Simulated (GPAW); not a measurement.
**Dielectric function and optical constants of TePb**

Wanted: where TePb starts to absorb, how strongly, and its refractive index.

Method: DFT, LDA, plane-wave PAW (GPAW data sets), scalar-relativistic, RPA, optical limit, in GPAW 26.7.0.

## (1) Starting point

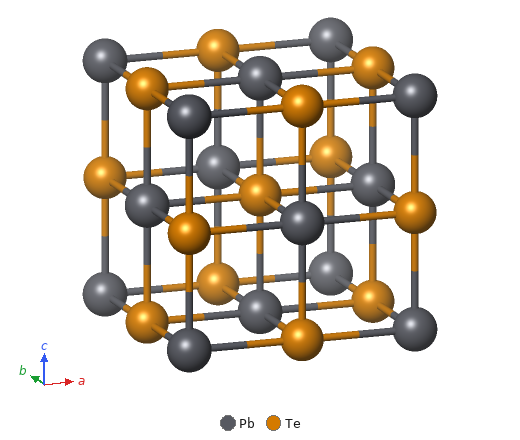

The cell as given, slightly off an axis (lead dark grey, tellurium orange). This picture shows the conventional cell, with its axes. Some periodic images of atoms are drawn too.

As a file:

```cif
data_structure
_symmetry_space_group_name_H-M 'Fm-3m'
_symmetry_Int_Tables_number 225
_cell_length_a 6.4620
_cell_length_b 6.4620
_cell_length_c 6.4620
_cell_angle_alpha 90.000
_cell_angle_beta 90.000
_cell_angle_gamma 90.000
_cell_volume 269.84
loop_
_atom_site_label
_atom_site_type_symbol
_atom_site_symmetry_multiplicity
_atom_site_Wyckoff_symbol
_atom_site_fract_x
_atom_site_fract_y
_atom_site_fract_z
_atom_site_occupancy
Pb1 Pb 4 a 0.00000 0.00000 0.00000 1
Te1 Te 4 b 0.50000 0.00000 0.00000 1
```

## (2) Bands for the response

The response needs many more empty bands than the density does.

This step: DFT, LDA, plane-wave PAW (GPAW data sets), scalar-relativistic, bands at fixed density (GPAW 26.7.0).

Contents of nscf.py:

```python
from ase.dft.bandgap import bandgap
from gpaw import GPAW, FermiDirac

calc = GPAW('gs.gpw').fixed_density(kpts={'size': (9, 9, 9), 'gamma': True}, nbands=66, convergence={'bands': 60},
                                    occupations=FermiDirac(0.001), txt='nscf.txt')
print('gap (eV)', bandgap(calc, output=None)[0])
print('direct gap (eV)', bandgap(calc, direct=True, output=None)[0])
print('top band over the Fermi level (eV)', min(calc.get_eigenvalues(kpt=k)[59] for k in range(len(calc.get_ibz_k_points()))) - calc.get_fermi_level())
calc.write('full.gpw', mode='all')
```

On the command line:

```sh
$ OMP_NUM_THREADS=1 python nscf.py
```

Numbers of over 12 decimals in the logs are rounded to 6 here.

The program printed:

```text
Diagonalizing LCAO Hamiltonian
Converting LCAO to pw mode
convergence criteria:
- Maximum integral of absolute [eigenst]ate change: 4e-08 eV^2 / valence electron
maximum number of iterations: 150

SCF iterations
|iter     |      energy | eigst |  dens |
|iter:   1||             | +3.96 |       |
|iter:   2||             | +2.73 |       |
|iter:   3||             | +1.65 |       |
|iter:   4||             | +0.50 |       |
|iter:   5||             | -0.32 |       |
|iter:   6||             | -1.11 |       |
|iter:   7||             | -1.77 |       |
|iter:   8||             | -2.51 |       |
|iter:   9||             | -3.14 |       |
|iter:  10||             | -3.84 |       |
|iter:  11||             | -4.48 |       |
|iter:  12||             | -5.17 |       |
|iter:  13||             | -5.74 |       |
|iter:  14||             | -6.14 |       |
|iter:  15||             | -6.44 |       |
|iter:  16||             | -6.74 |       |
|iter:  17||             | -7.05 |       |
|iter:  18||             | -7.32 |       |
|iter:  19||             | -7.57c|       |
SCF steps: 19
  __  _  _
 | _ |_)|_||  |
 |__||  | ||/\| - 26.7.0

Versions:
  Python: 3.12.14
  ASE:    3.29.0
  Numpy:  2.5.5
  Scipy:  1.18.1
  Libxc:  7.0.0

Input parameters:
  mode=PW(ecut=500.0),
  convergence={'bands': 60},
  gpts=array([24, 24, 24]),
  kpts=MonkhorstPack(size=(9, 9, 9), gamma=True),
  maxiter=150,
  nbands=66,
  occupations=Occupations(name='fermi-dirac', width=0.001, fixmagmom=False),
  parallel={},
  xc=XC(name='LDA')

--- standard output ---
gap (eV) 0.811050
direct gap (eV) 0.811050
top band over the Fermi level (eV) 36.867654
```

Run time: 2.2 min. Hardware: 1 thread of Arm Neoverse V1, shared host; peak memory 0.22 GiB.

Read-outs, printed or worked out from the files:

```
gap on the k-mesh      : 0.8111 eV
direct gap on the mesh : 0.8111 eV
```

## (3) Dielectric function, RPA

Local fields let the induced charge screen the field inside the cell, which as a rule lowers ε, most along directions where the density is uneven.

This step: DFT, LDA, plane-wave PAW (GPAW data sets), scalar-relativistic, RPA, optical limit (GPAW 26.7.0).

Contents of df.py:

```python
from gpaw.response.df import DielectricFunction

df = DielectricFunction('full.gpw', frequencies={'type': 'nonlinear', 'domega0': 0.03, 'omega2': 8},
                        ecut=50,
                        eta=0.15,
                        nbands=60,
                        txt='df.txt')
for direction in ['x']:
    df.get_dielectric_function(xc='RPA', direction=direction, filename=f'df_{direction}.csv')
```

On the command line:

```sh
$ OMP_NUM_THREADS=1 python df.py
```

The program printed:

```text
Using integrator: PointIntegrator
NonLinearFrequencyDescriptor(from 0.000 to 58.991 eV, 486 points)
Nonperiodic BCs:  [False False False]
Using integrator: PointIntegrator
NonLinearFrequencyDescriptor(from 0.000 to 58.991 eV, 486 points)
Nonperiodic BCs:  [False False False]

Calculating chi0 body with:
    Ground state adapter containing:
    Number of spins: 1
    Number of kpoints: 729
    Number of irreducible kpoints: 35
    Number of completely occupied states: 10
    Number of partially occupied states: 10

    Linear response parametrization:
    q_c: [0.0, 0.0, 0.0]
    Number of frequency points: 486
    Planewave cutoff: 50.0
    Number of bands: 60
    Number of planewaves: 59
    Broadening (eta): 0.15

Integrating chi0 body.

Symmetries of q_c:
    Direct symmetries (Uq -> q): 48
    Indirect symmetries (TUq -> q): 0
In total 48 allowed symmetries.

35 groups of equivalent kpoints. 95.198903% reduction.

Integral kind: spectral function

Calculating chi0 optical extensions with:
    Ground state adapter containing:
    Number of spins: 1
    Number of kpoints: 729
    Number of irreducible kpoints: 35
    Number of completely occupied states: 10
    Number of partially occupied states: 10

    Linear response parametrization:
    Number of frequency points: 486
    Planewave cutoff: 50.0
    Number of bands: 60
    Number of planewaves: 59
    Broadening (eta): 0.15
Integrating chi0 head and wings.

Symmetries of q_c:
    Direct symmetries (Uq -> q): 48
    Indirect symmetries (TUq -> q): 0
In total 48 allowed symmetries.

35 groups of equivalent kpoints. 95.198903% reduction.

Integral kind: spectral function wings
```

It took 16 s on 1 thread; peak memory 0.31 GiB.

Read-outs, printed or worked out from the files:

| Item | Value |
| --- | --- |
| electronic dielectric constant ε∞, mean over x, y and z (by symmetry where fewer were run) | 29.16 |

The Im ε, E ∥ x has structure finer than the step of the table below, so its rows give means over 1 eV, whole bins alone (the curve runs from 0 to 14.0 eV). Peaks (eV: height): 1.8: 69.3.

Sum at mesh points, not converged in k; values under the direct gap are tails of Lorentzian lines. Table of Im ε, E ∥ x by photon energy; means over each step:

```
photon energy (eV)  Im ε, E ∥ x
                 1         11.0
                 2         49.4
                 3         12.7
                 4         4.29
                 5         2.11
                 6         2.91
                 7         3.47
                 8         2.06
                 9         1.47
                10         1.21
                11        0.948
                12        0.703
                13        0.531
```

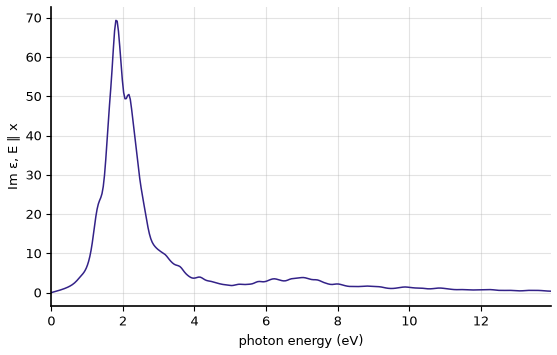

Im ε, E ∥ x against photon energy.

The reflectivity at normal incidence, E ∥ x has structure finer than the step of the table below, so its rows give means over 0.5 eV, whole bins alone (the curve runs from 0 to 14.0 eV). Peaks (eV: height): 2.70: 77.4, 7.67: 46.6, 10.45: 36.1, 11.18: 38.4, 12.42: 32.6, 13.86: 26.3.

Sum at mesh points, not converged in k. Reflectivity at normal incidence, E ∥ x against photon energy; means over each step:

```
photon energy (eV)  reflectivity at normal incidence, E ∥ x (%)
               0.5                                         48.7
               1.0                                         53.5
               1.5                                         60.9
               2.0                                         69.1
               2.5                                         75.3
               3.0                                         73.5
               3.5                                         71.9
               4.0                                         70.3
               4.5                                         66.8
               5.0                                         55.4
               5.5                                         34.1
               6.0                                         27.6
               6.5                                         29.9
               7.0                                         34.5
               7.5                                         43.3
               8.0                                         43.9
               8.5                                         40.6
               9.0                                         38.1
               9.5                                         36.8
              10.0                                         32.6
              10.5                                         33.3
              11.0                                         34.5
              11.5                                         34.3
              12.0                                         27.3
              12.5                                         29.9
              13.0                                         25.6
              13.5                                         21.2
```

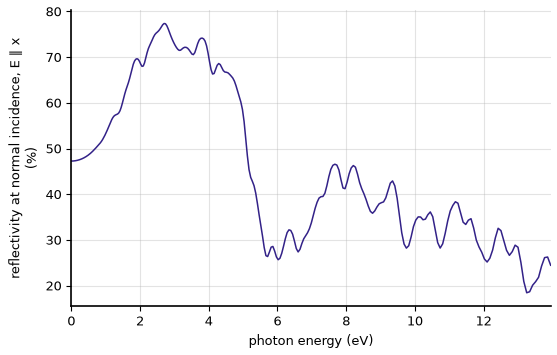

Reflectivity at normal incidence, E ∥ x against photon energy.

The Im ε, E ∥ x has structure finer than the step of the table below, so its rows give means over 1 eV, whole bins alone (the curve runs from 0 to 14.0 eV). Peaks (eV: height): without local fields 1.8: 77.1; with local fields 1.8: 69.3.

Sum at mesh points, not converged in k; values under the direct gap are tails of Lorentzian lines. The Im ε, E ∥ x by photon energy; means over each step:

```csv
photon energy (eV),without local fields,with local fields
1,12.2,11.0
2,53.0,49.4
3,12.3,12.7
4,4.25,4.29
5,2.39,2.11
6,4.04,2.91
7,4.49,3.47
8,2.30,2.06
9,1.85,1.47
10,1.54,1.21
11,1.02,0.948
12,0.761,0.703
13,0.581,0.531
```

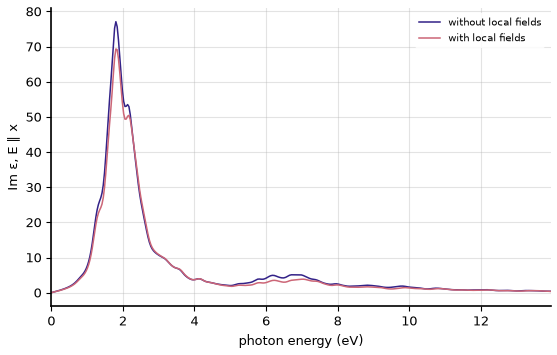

Im ε, E ∥ x, plotted against photon energy.

The loss function −Im 1/ε at q → 0, E ∥ x has structure finer than the step of the table below, so its rows give means over 1 eV, whole bins alone (the curve runs from 0 to 14.0 eV). Peaks (eV: height): 13.1: 2.18.

Sum at mesh points, not converged in k; values under the direct gap are tails of Lorentzian lines. Table of loss function −Im 1/ε at q → 0, E ∥ x by energy loss; means over each step:

| energy loss (eV) | loss function −Im 1/ε at q → 0, E ∥ x |
| --- | --- |
| 1 | 0.00511 |
| 2 | 0.0164 |
| 3 | 0.0360 |
| 4 | 0.0704 |
| 5 | 0.217 |
| 6 | 0.335 |
| 7 | 0.260 |
| 8 | 0.304 |
| 9 | 0.458 |
| 10 | 0.635 |
| 11 | 0.792 |
| 12 | 1.19 |
| 13 | 1.78 |

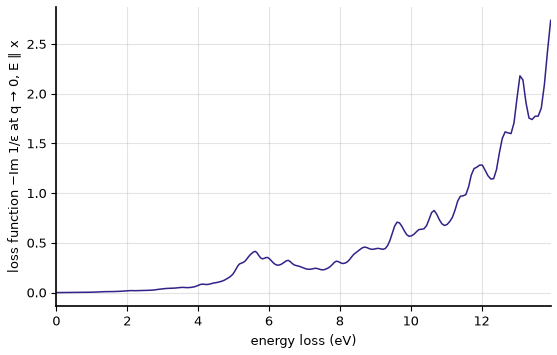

Loss function −Im 1/ε at q → 0, E ∥ x, plotted against energy loss.

At chosen wavelengths:

```
wavelength (nm)     n      k  R (%)     1/α
           1550  5.95  0.332   50.8  371 nm
           1064  6.82  1.028   56.1   82 nm
            800  7.48  2.519   61.8   25 nm
            405  1.39  3.765   72.1  8.6 nm
            308  0.73  2.539   68.9  9.7 nm
            248  0.55  1.662   57.5   12 nm
            193  1.09  1.415   31.5   11 nm
```

Below the direct gap, k and the depth come from the tails of the Lorentzian lines, not from transitions.

## (4) What came out

| Property | Result |
| --- | --- |
| electronic dielectric constant ε∞, mean over x, y and z (by symmetry where fewer were run) (RPA) | 29.2 |

**Reading.** At this level (LDA, RPA) TePb has ε∞ = 29.2 and n = 5.95 at 1550 nm. On the mesh the gap is 0.81 eV and the least direct gap 0.81 eV. Local fields change the static value along x from 31.46 to 29.16 (-7 %). Excitons and phonon-assisted transitions are missing; LDA gaps are as a rule too small, which pulls the onset down and ε∞ up, while the missing spin-orbit coupling works the other way with such heavy atoms. Spin-orbit coupling is left out although heavy atoms are present. The sum runs over mesh points 0.19 Å⁻¹ apart with no interpolation, so peaks are partly noise of the mesh; over so small a direct gap single mesh points weigh heavily, so ε∞, n and their changes from run to run can be far off.

[Machine, clock and banner lines and Python warnings are left out of the logs.]

[Logs are printed without paths, hosts, clocks, repeated set-up lines and the standing remarks that a program may print on its own settings, such as how far it seeks lower states.]

[Hosts, paths, dates, database ids (printed as entryN), source tags and the programs' standing remarks are cut or masked in the printed files.]
